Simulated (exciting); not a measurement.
System: SbAs.

Input

```
<input>
  <title>SbAs</title>
  <structure speciespath="./" tshift="false">
    <crystal scale="1">
      <basevect>3.803546257341 2.195978455529 6.826320670794</basevect>
      <basevect>-3.803546257341 2.195978455529 6.826320670794</basevect>
      <basevect>0.000000000000 -4.391956911058 6.826320670794</basevect>
    </crystal>
    <species speciesfile="Sb.xml" rmt="2.3">
      <atom coord="0.500000000000 0.500000000000 0.500000000000"/>
    </species>
    <species speciesfile="As.xml" rmt="2">
      <atom coord="0.000000000000 0.000000000000 0.000000000000"/>
    </species>
  </structure>
  <groundstate do="fromscratch" ngridk="8 8 8" rgkmax="9" gmaxvr="14" lmaxapw="10" lmaxmat="10" lmaxvr="8" xctype="GGA_PBE" stype="Fermi Dirac" swidth="0.00183747" nempty="10" ValenceRelativity="iora*" epsengy="1e-05" epspot="1e-05" maxscl="60" tforce="true" outputlevel="normal"/>
  <properties>
    <chargedensityplot>
      <plot3d>
        <box grid="22 22 22">
          <origin coord="0 0 0"/>
          <point coord="1 0 0"/>
          <point coord="0 1 0"/>
          <point coord="0 0 1"/>
        </box>
      </plot3d>
    </chargedensityplot>
    <elfplot>
      <plot3d>
        <box grid="22 22 22">
          <origin coord="0 0 0"/>
          <point coord="1 0 0"/>
          <point coord="0 1 0"/>
          <point coord="0 0 1"/>
        </box>
      </plot3d>
    </elfplot>
    <exccplot>
      <plot3d>
        <box grid="22 22 22">
          <origin coord="0 0 0"/>
          <point coord="1 0 0"/>
          <point coord="0 1 0"/>
          <point coord="0 0 1"/>
        </box>
      </plot3d>
    </exccplot>
  </properties>
</input>
```

Run with:

```sh
OMP_NUM_THREADS=1 exciting_smp
```

Below, planes, directions and counts refer to the conventional cell (a = 4.03 Å, b = 4.03 Å, c = 10.84 Å, α = 90.00°, β = 90.00°, γ = 120.00°).

Space group R-3m.

Computed with exciting Kohn-Sham DFT of a periodic cell, PBE, all-electron LAPW+lo, shipped species files in exciting.

Q: What can the converged electron density and electron localisation function tell about the bonding?

A: Sb–As (2.94 Å): ρ is about 0.28 e/Å³ halfway; the ELF peaks at about 0.65 in the valence shell of As, 1.1 Å from its nucleus, and drops to about 0.25 between the two atoms.

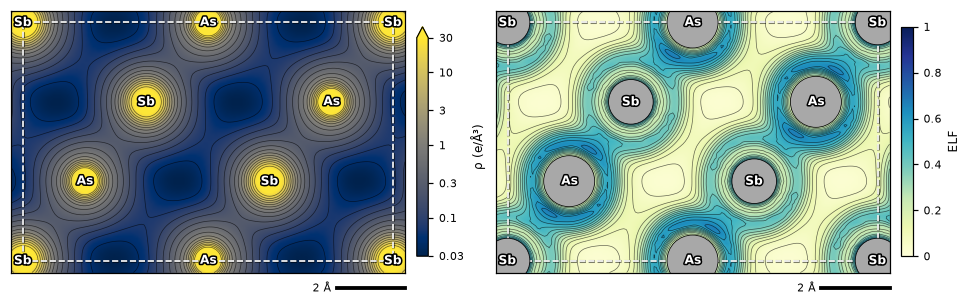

Computed electron density and electron localisation function on the (110) plane of the conventional cell, in this order. Grey discs cover the atomic cores in the ELF map. 

The PBE single point behind this (2 atoms in its input) took 7.6 min of wall time on one thread of Arm Neoverse V1. The host was shared with other jobs, which can slow a run.
